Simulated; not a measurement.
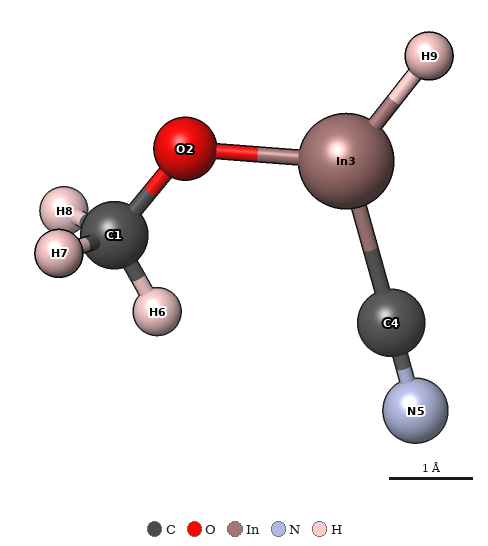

Figure 1. The starting structure (ball-and-stick view, seen at a tilt; atoms are numbered from 1 in the order of the input). Sticks mark near contacts.

## Run report: C$_{2}$H$_{4}$InNO, molecular dynamics (part 1 of 3)

System: C$_{2}$H$_{4}$InNO, SMILES C[O][InH][C]#N.
Method: RKS BLYP-d3bjatm/def2-SVP.

The geometry comes from this level: PBE0-D4/def2-TZVP. Figures and captions count atoms from 1; the log counts them from 0 in places.

The program's output
```
Functional definition: BLYP
  name "BLYP"
  cite "Becke, Phys. Rev. A 38, 3098 (1988) doi:10.1103/PhysRevA.38.3098"
  cite "Lee, Yang & Parr, Phys. Rev. B 37, 785 (1988) doi:10.1103/PhysRevB.37.785"
  parameter beta = 0.0042
  parameter a = 0.04918
  parameter b = 0.132
  parameter c = 0.2533
  parameter d = 0.349
  exchange = b88_x(beta = beta)
  correlation = lyp_c(a = a, b = b, c = c, d = d)
1179 factors; their error is unknown
mean field evaluation 1: about -10828.0463 eV, gradient 7.6e1 eV
mean field evaluation 2: about -10686.4299 eV, gradient 2.2e2 eV
mean field evaluation 4: about -10840.6269 eV, gradient 2.3e1 eV
mean field evaluation 8: about -10841.7181 eV, gradient 4.5e-1 eV
mean field evaluation 16: about -10841.6786 eV, gradient 6.1e-5 eV
mean field -10841.67858230 eV, -398.4243391457 hartree, gradient 6.1e-5 eV, S^2 0.000000; 0 other end points of the search recorded, 0 dependent functions left out
the calculation of the forces begins
reference -10841.67893304 eV, -398.4243520352 hartree; 26, 26 occupied and 76, 76 virtual orbitals, 1179 factors
md step     0: t =     0.00 fs  T =   500.0 K  F+E_penalty+E_count = -10842.05252786 eV  E_kin = 0.452410 eV  conserved = -10841.60011787 eV  (28 SCF iters)
these checks for a lower state are left out or cut short: starts, cluster_reference, orbital_swaps, neighbouring_geometries, increment
1179 factors; their error is unknown
mean field -10841.70149099 eV, -398.4251810245 hartree, gradient 9.9e-6 eV, S^2 0.000000; 0 other end points of the search recorded, 0 dependent functions left out
the calculation of the forces begins
reference -10841.70184127 eV, -398.4251938970 hartree; 26, 26 occupied and 76, 76 virtual orbitals, 1179 factors
md step     1: t =     1.00 fs  T =   523.2 K  F+E_penalty+E_count = -10842.07340734 eV  E_kin = 0.473402 eV  conserved = -10841.60000557 eV  (33 SCF iters, 3 dispersion substeps)
[... from here on the SCF iterations and repeated set-up lines of each step are left out, up to the last step ...]
md step     2: t =     2.00 fs  T =   492.4 K  F+E_penalty+E_count = -10842.04310591 eV  E_kin = 0.445504 eV  conserved = -10841.59760142 eV  (33 SCF iters, 3 dispersion substeps)
md step     3: t =     3.00 fs  T =   442.1 K  F+E_penalty+E_count = -10841.99558645 eV  E_kin = 0.400048 eV  conserved = -10841.59553796 eV  (33 SCF iters, 3 dispersion substeps)
md step     4: t =     4.00 fs  T =   407.0 K  F+E_penalty+E_count = -10841.96288839 eV  E_kin = 0.368266 eV  conserved = -10841.59462223 eV  (33 SCF iters, 3 dispersion substeps)
md step     5: t =     5.00 fs  T =   402.4 K  F+E_penalty+E_count = -10841.95925294 eV  E_kin = 0.364137 eV  conserved = -10841.59511613 eV  (32 SCF iters, 3 dispersion substeps)
md step     6: t =     6.00 fs  T =   419.6 K  F+E_penalty+E_count = -10841.97659492 eV  E_kin = 0.379666 eV  conserved = -10841.59692883 eV  (33 SCF iters, 3 dispersion substeps)
md step     7: t =     7.00 fs  T =   431.2 K  F+E_penalty+E_count = -10841.98853499 eV  E_kin = 0.390131 eV  conserved = -10841.59840398 eV  (32 SCF iters, 3 dispersion substeps)
md step     8: t =     8.00 fs  T =   419.9 K  F+E_penalty+E_count = -10841.97697509 eV  E_kin = 0.379923 eV  conserved = -10841.59705257 eV  (32 SCF iters, 3 dispersion substeps)
md step     9: t =     9.00 fs  T =   408.8 K  F+E_penalty+E_count = -10841.96435314 eV  E_kin = 0.369908 eV  conserved = -10841.59444501 eV  (31 SCF iters, 3 dispersion substeps)
md step    10: t =    10.00 fs  T =   431.4 K  F+E_penalty+E_count = -10841.98619970 eV  E_kin = 0.390307 eV  conserved = -10841.59589284 eV  (31 SCF iters, 3 dispersion substeps)
md step    11: t =    11.00 fs  T =   466.3 K  F+E_penalty+E_count = -10842.02157399 eV  E_kin = 0.421928 eV  conserved = -10841.59964640 eV  (32 SCF iters, 3 dispersion substeps)
md step    12: t =    12.00 fs  T =   461.0 K  F+E_penalty+E_count = -10842.01697475 eV  E_kin = 0.417100 eV  conserved = -10841.59987427 eV  (31 SCF iters, 3 dispersion substeps)
md step    13: t =    13.00 fs  T =   406.9 K  F+E_penalty+E_count = -10841.96537334 eV  E_kin = 0.368182 eV  conserved = -10841.59719170 eV  (32 SCF iters, 3 dispersion substeps)
md step    14: t =    14.00 fs  T =   341.2 K  F+E_penalty+E_count = -10841.90379262 eV  E_kin = 0.308746 eV  conserved = -10841.59504629 eV  (32 SCF iters, 3 dispersion substeps)
md step    15: t =    15.00 fs  T =   299.0 K  F+E_penalty+E_count = -10841.86515667 eV  E_kin = 0.270585 eV  conserved = -10841.59457199 eV  (32 SCF iters, 3 dispersion substeps)
md step    16: t =    16.00 fs  T =   289.4 K  F+E_penalty+E_count = -10841.85736971 eV  E_kin = 0.261818 eV  conserved = -10841.59555155 eV  (32 SCF iters, 3 dispersion substeps)
md step    17: t =    17.00 fs  T =   295.3 K  F+E_penalty+E_count = -10841.86479544 eV  E_kin = 0.267219 eV  conserved = -10841.59757628 eV  (30 SCF iters, 3 dispersion substeps)
md step    18: t =    18.00 fs  T =   284.7 K  F+E_penalty+E_count = -10841.85681313 eV  E_kin = 0.257640 eV  conserved = -10841.59917345 eV  (32 SCF iters, 3 dispersion substeps)
md step    19: t =    19.00 fs  T =   237.6 K  F+E_penalty+E_count = -10841.81277906 eV  E_kin = 0.214996 eV  conserved = -10841.59778272 eV  (32 SCF iters, 3 dispersion substeps)
md step    20: t =    20.00 fs  T =   180.2 K  F+E_penalty+E_count = -10841.75706067 eV  E_kin = 0.163027 eV  conserved = -10841.59403322 eV  (32 SCF iters, 3 dispersion substeps)
md step    21: t =    21.00 fs  T =   165.6 K  F+E_penalty+E_count = -10841.74353854 eV  E_kin = 0.149829 eV  conserved = -10841.59370940 eV  (32 SCF iters, 3 dispersion substeps)
md step    22: t =    22.00 fs  T =   198.7 K  F+E_penalty+E_count = -10841.77714292 eV  E_kin = 0.179807 eV  conserved = -10841.59733602 eV  (32 SCF iters, 3 dispersion substeps)
md step    23: t =    23.00 fs  T =   230.1 K  F+E_penalty+E_count = -10841.80724533 eV  E_kin = 0.208164 eV  conserved = -10841.59908169 eV  (33 SCF iters, 3 dispersion substeps)
md step    24: t =    24.00 fs  T =   227.8 K  F+E_penalty+E_count = -10841.80437943 eV  E_kin = 0.206145 eV  conserved = -10841.59823446 eV  (33 SCF iters, 3 dispersion substeps)
md step    25: t =    25.00 fs  T =   198.9 K  F+E_penalty+E_count = -10841.77709127 eV  E_kin = 0.179969 eV  conserved = -10841.59712260 eV  (33 SCF iters, 3 dispersion substeps)
md step    26: t =    26.00 fs  T =   161.8 K  F+E_penalty+E_count = -10841.74241998 eV  E_kin = 0.146376 eV  conserved = -10841.59604407 eV  (32 SCF iters, 3 dispersion substeps)
md step    27: t =    27.00 fs  T =   134.8 K  F+E_penalty+E_count = -10841.71721133 eV  E_kin = 0.121994 eV  conserved = -10841.59521729 eV  (32 SCF iters, 3 dispersion substeps)
md step    28: t =    28.00 fs  T =   129.9 K  F+E_penalty+E_count = -10841.71315979 eV  E_kin = 0.117561 eV  conserved = -10841.59559877 eV  (33 SCF iters, 3 dispersion substeps)
md step    29: t =    29.00 fs  T =   140.6 K  F+E_penalty+E_count = -10841.72427452 eV  E_kin = 0.127176 eV  conserved = -10841.59709877 eV  (32 SCF iters, 3 dispersion substeps)
md step    30: t =    30.00 fs  T =   146.9 K  F+E_penalty+E_count = -10841.73050344 eV  E_kin = 0.132925 eV  conserved = -10841.59757838 eV  (32 SCF iters, 3 dispersion substeps)
md step    31: t =    31.00 fs  T =   146.7 K  F+E_penalty+E_count = -10841.72845255 eV  E_kin = 0.132754 eV  conserved = -10841.59569872 eV  (32 SCF iters, 3 dispersion substeps)
md step    32: t =    32.00 fs  T =   166.1 K  F+E_penalty+E_count = -10841.74529665 eV  E_kin = 0.150276 eV  conserved = -10841.59502057 eV  (33 SCF iters, 3 dispersion substeps)
md step    33: t =    33.00 fs  T =   211.8 K  F+E_penalty+E_count = -10841.78937402 eV  E_kin = 0.191599 eV  conserved = -10841.59777544 eV  (32 SCF iters, 3 dispersion substeps)
md step    34: t =    34.00 fs  T =   247.1 K  F+E_penalty+E_count = -10841.82300815 eV  E_kin = 0.223615 eV  conserved = -10841.59939352 eV  (33 SCF iters, 3 dispersion substeps)
md step    35: t =    35.00 fs  T =   246.1 K  F+E_penalty+E_count = -10841.82089184 eV  E_kin = 0.222673 eV  conserved = -10841.59821900 eV  (33 SCF iters, 3 dispersion substeps)
md step    36: t =    36.00 fs  T =   220.7 K  F+E_penalty+E_count = -10841.79636796 eV  E_kin = 0.199650 eV  conserved = -10841.59671752 eV  (31 SCF iters, 3 dispersion substeps)
md step    37: t =    37.00 fs  T =   194.8 K  F+E_penalty+E_count = -10841.77175611 eV  E_kin = 0.176300 eV  conserved = -10841.59545612 eV  (33 SCF iters, 3 dispersion substeps)
md step    38: t =    38.00 fs  T =   189.7 K  F+E_penalty+E_count = -10841.76623467 eV  E_kin = 0.171631 eV  conserved = -10841.59460368 eV  (33 SCF iters, 3 dispersion substeps)
md step    39: t =    39.00 fs  T =   216.6 K  F+E_penalty+E_count = -10841.79117453 eV  E_kin = 0.195949 eV  conserved = -10841.59522543 eV  (33 SCF iters, 3 dispersion substeps)
md step    40: t =    40.00 fs  T =   263.8 K  F+E_penalty+E_count = -10841.83606827 eV  E_kin = 0.238675 eV  conserved = -10841.59739371 eV  (32 SCF iters, 3 dispersion substeps)
md step    41: t =    41.00 fs  T =   299.1 K  F+E_penalty+E_count = -10841.86963119 eV  E_kin = 0.270635 eV  conserved = -10841.59899608 eV  (32 SCF iters, 3 dispersion substeps)
md step    42: t =    42.00 fs  T =   303.0 K  F+E_penalty+E_count = -10841.87176050 eV  E_kin = 0.274139 eV  conserved = -10841.59762168 eV  (32 SCF iters, 3 dispersion substeps)
md step    43: t =    43.00 fs  T =   297.6 K  F+E_penalty+E_count = -10841.86459652 eV  E_kin = 0.269315 eV  conserved = -10841.59528141 eV  (32 SCF iters, 3 dispersion substeps)
md step    44: t =    44.00 fs  T =   315.8 K  F+E_penalty+E_count = -10841.88174449 eV  E_kin = 0.285708 eV  conserved = -10841.59603673 eV  (32 SCF iters, 3 dispersion substeps)
md step    45: t =    45.00 fs  T =   351.1 K  F+E_penalty+E_count = -10841.91539084 eV  E_kin = 0.317670 eV  conserved = -10841.59772064 eV  (32 SCF iters, 3 dispersion substeps)
md step    46: t =    46.00 fs  T =   380.0 K  F+E_penalty+E_count = -10841.94168281 eV  E_kin = 0.343876 eV  conserved = -10841.59780679 eV  (31 SCF iters, 3 dispersion substeps)
md step    47: t =    47.00 fs  T =   394.3 K  F+E_penalty+E_count = -10841.95480803 eV  E_kin = 0.356796 eV  conserved = -10841.59801225 eV  (33 SCF iters, 3 dispersion substeps)
md step    48: t =    48.00 fs  T =   389.8 K  F+E_penalty+E_count = -10841.95060353 eV  E_kin = 0.352664 eV  conserved = -10841.59793945 eV  (33 SCF iters, 3 dispersion substeps)
md step    49: t =    49.00 fs  T =   368.6 K  F+E_penalty+E_count = -10841.93018711 eV  E_kin = 0.333528 eV  conserved = -10841.59665901 eV  (33 SCF iters, 3 dispersion substeps)
these checks for a lower state are left out or cut short: starts, cluster_reference, orbital_swaps, neighbouring_geometries, increment
1179 factors; their error is unknown
mean field -10841.55343567 eV, -398.4197400919 hartree, gradient 1.3e-5 eV, S^2 0.000000; 0 other end points of the search recorded, 0 dependent functions left out
the calculation of the forces begins
reference -10841.55379100 eV, -398.4197531502 hartree; 26, 26 occupied and 76, 76 virtual orbitals, 1179 factors
1179 factors; their error is unknown
mean field evaluation 416: about -10840.2928 eV, gradient 2.4e1 eV
mean field -10841.55343567 eV, -398.4197400919 hartree, gradient 1.3e-5 eV, S^2 0.000000; 1 other end points of the search recorded, 0 dependent functions left out
the calculation of the forces begins
reference -10841.55379100 eV, -398.4197531502 hartree; 26, 26 occupied and 76, 76 virtual orbitals, 1179 factors
md step    50: t =    50.00 fs  T =   348.4 K  F+E_penalty+E_count = -10841.91082146 eV  E_kin = 0.315219 eV  conserved = -10841.59560272 eV  (31 SCF iters, 3 dispersion substeps)
```

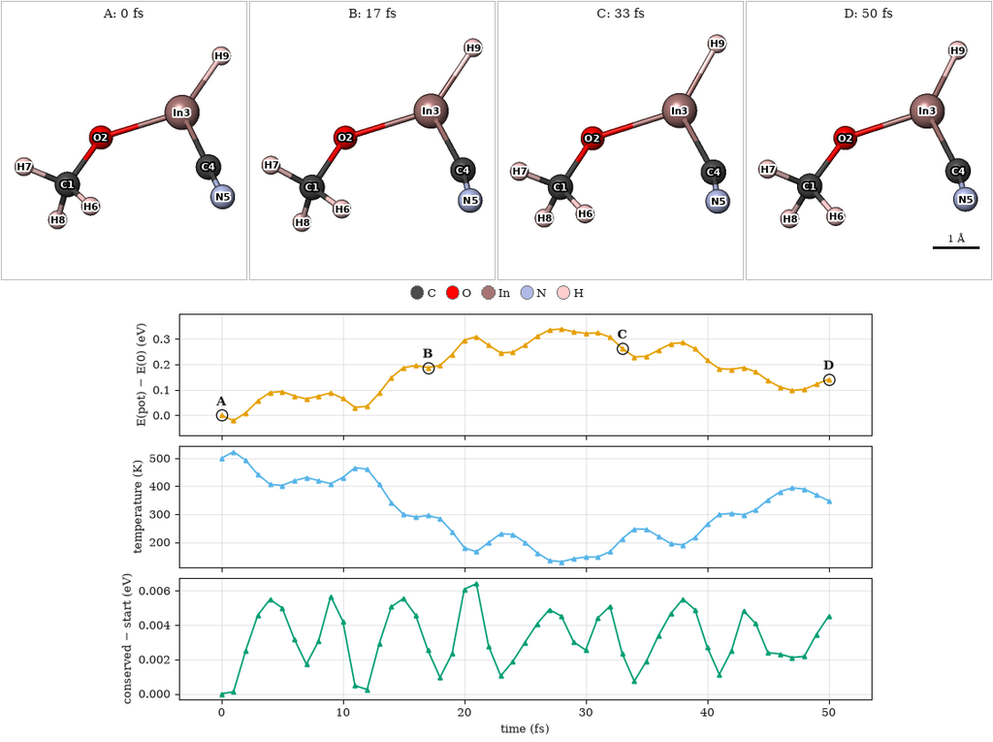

Figure 2. Frames of the molecular dynamics (ball-and-stick, seen at a tilt) above the curves, on which the letters mark them. The trajectory kept here has 51 frames over 50 fs. The temperature starts at 500 K, ranges from 130 to 523 K and averages 249 K over the second half. The potential energy ends 0.142 eV above its first value. The conserved quantity stays within 0.0064 eV. After an unweighted best fit of the last frame on the first, the root-mean-square displacement is 0.17 Å.

```
Total energy: -10841.91117679 eV, -398.4328868358 hartree
Atom 0 at     0.474183    -1.415276    -0.587767 Å, force     0.411445    -0.190532    -1.315342 eV/Å
Atom 1 at     0.114928    -0.999065     0.728815 Å, force     0.450482    -1.385597    -0.765771 eV/Å
Atom 2 at    -0.500439     0.770084     1.340563 Å, force    -0.391675     1.218513    -0.141395 eV/Å
Atom 3 at    -0.536256     2.145753    -0.453863 Å, force     0.454728     0.569495    -0.762288 eV/Å
Atom 4 at    -0.331930     2.815175    -1.421718 Å, force    -0.419335    -1.069916     1.538597 eV/Å
Atom 5 at     0.233471    -0.630212    -1.397879 Å, force     0.143593    -0.689225     0.740105 eV/Å
Atom 6 at     1.606272    -1.624165    -0.697018 Å, force    -1.034943     0.274925     0.382055 eV/Å
Atom 7 at    -0.033187    -2.407238    -0.929845 Å, force     0.318434     1.174074     0.737134 eV/Å
Atom 8 at    -0.874559     0.907200     3.042010 Å, force     0.067271     0.098264    -0.413095 eV/Å
Dipole moment:    -0.077153    -0.295383     0.584388 e Å
```

Trajectory as extended XYZ (Å, eV, eV/Å), 48 of the 51 frames kept, from step=0 to step=50
```
9
Properties=species:S:1:pos:R:3:forces:R:3 step=0 time_fs=0.0 energy=-10842.05253 temperature=500.0
C     0.4704   -1.3510   -0.5486   -0.0125   0.0282   0.0281
O     0.0886   -1.0157    0.7628    0.1362  -0.8221   0.3292
In   -0.4948    0.7762    1.3078   -0.2779   0.6947   0.4414
C    -0.4433    2.0647   -0.3798   -0.0619  -1.2218   1.6594
N    -0.4143    2.7615   -1.2987    0.0706   1.5483  -2.0680
H     0.4176   -0.5095   -1.2519   -0.0090   0.3959  -0.4022
H     1.5007   -1.7241   -0.5495    0.5467  -0.2270  -0.0573
H    -0.1777   -2.1478   -0.9305   -0.3078  -0.4426  -0.2506
H    -0.9472    1.1457    2.8885   -0.0843   0.0463   0.3199
9
Properties=species:S:1:pos:R:3:forces:R:3 step=1 time_fs=1.0 energy=-10842.07341 temperature=523.2
C     0.4707   -1.3469   -0.5476    0.1120  -1.4025  -0.3303
O     0.0908   -1.0209    0.7609    0.1396  -0.6707   0.2922
In   -0.4955    0.7754    1.3098   -0.2127   0.6511   0.2994
C    -0.4480    2.0710   -0.3802   -0.0413  -0.6274   0.8432
N    -0.4104    2.7675   -1.3100    0.0486   0.8948  -1.2077
H     0.4206   -0.5305   -1.2666   -0.0783   0.6980  -0.4905
H     1.5163   -1.7430   -0.5709   -0.0471   0.0816   0.0728
H    -0.1775   -2.1828   -0.9459    0.1840   0.3328   0.1416
H    -0.9270    1.1772    2.8838   -0.1048   0.0423   0.3793
9
Properties=species:S:1:pos:R:3:forces:R:3 step=2 time_fs=2.0 energy=-10842.04311 temperature=492.4
C     0.4711   -1.3439   -0.5468    0.2984  -2.3493  -0.7732
O     0.0931   -1.0264    0.7592    0.1410  -0.5235   0.2485
In   -0.4962    0.7748    1.3119   -0.1627   0.6095   0.2210
C    -0.4527    2.0768   -0.3799    0.0008   0.0632  -0.1220
N    -0.4065    2.7741   -1.3221    0.0050   0.1536  -0.2079
H     0.4229   -0.5448   -1.2860   -0.1262   0.7534  -0.3866
H     1.5314   -1.7612   -0.5915   -0.5415   0.3610   0.2061
H    -0.1756   -2.2147   -0.9599    0.4940   0.9072   0.4318
H    -0.9079    1.2092    2.8829   -0.1088   0.0249   0.3821
9
Properties=species:S:1:pos:R:3:forces:R:3 step=3 time_fs=3.0 energy=-10841.99559 temperature=442.1
C     0.4717   -1.3427   -0.5466    0.4552  -2.7174  -1.2839
O     0.0955   -1.0323    0.7576    0.1338  -0.3782   0.2204
In   -0.4969    0.7741    1.3140   -0.1238   0.5744   0.1935
C    -0.4574    2.0826   -0.3797    0.0565   0.7038  -1.0396
N    -0.4026    2.7808   -1.3343   -0.0527  -0.5360   0.7450
H     0.4240   -0.5519   -1.3090   -0.1487   0.5751  -0.0870
H     1.5413   -1.7759   -0.6102   -0.8269   0.5619   0.3262
H    -0.1690   -2.2379   -0.9698    0.6050   1.2243   0.5963
H    -0.8899    1.2413    2.8855   -0.0985  -0.0079   0.3291
9
Properties=species:S:1:pos:R:3:forces:R:3 step=4 time_fs=4.0 energy=-10841.96289 temperature=407.0
C     0.4727   -1.3438   -0.5475    0.5355  -2.6116  -1.7597
O     0.0979   -1.0384    0.7562    0.1146  -0.2333   0.2196
In   -0.4976    0.7736    1.3161   -0.0902   0.5475   0.1962
C    -0.4620    2.0891   -0.3804    0.1149   1.1918  -1.7645
N    -0.3987    2.7872   -1.3460   -0.1135  -1.0775   1.5142
H     0.4237   -0.5535   -1.3329   -0.1504   0.2801   0.3049
H     1.5433   -1.7852   -0.6257   -0.8754   0.6653   0.4184
H    -0.1566   -2.2493   -0.9740    0.5430   1.2925   0.6394
H    -0.8727    1.2734    2.8914   -0.0785  -0.0549   0.2315
```

Timing: the run behind this (9 atoms in its input) took 52 s of wall time on 4 threads of Arm Neoverse V2. The command was `dft run in.yaml --threads 4 --pin off --events-out ev --progress --plain --max-ram 10444MiB`. The host was shared with other jobs. The program was a development build.
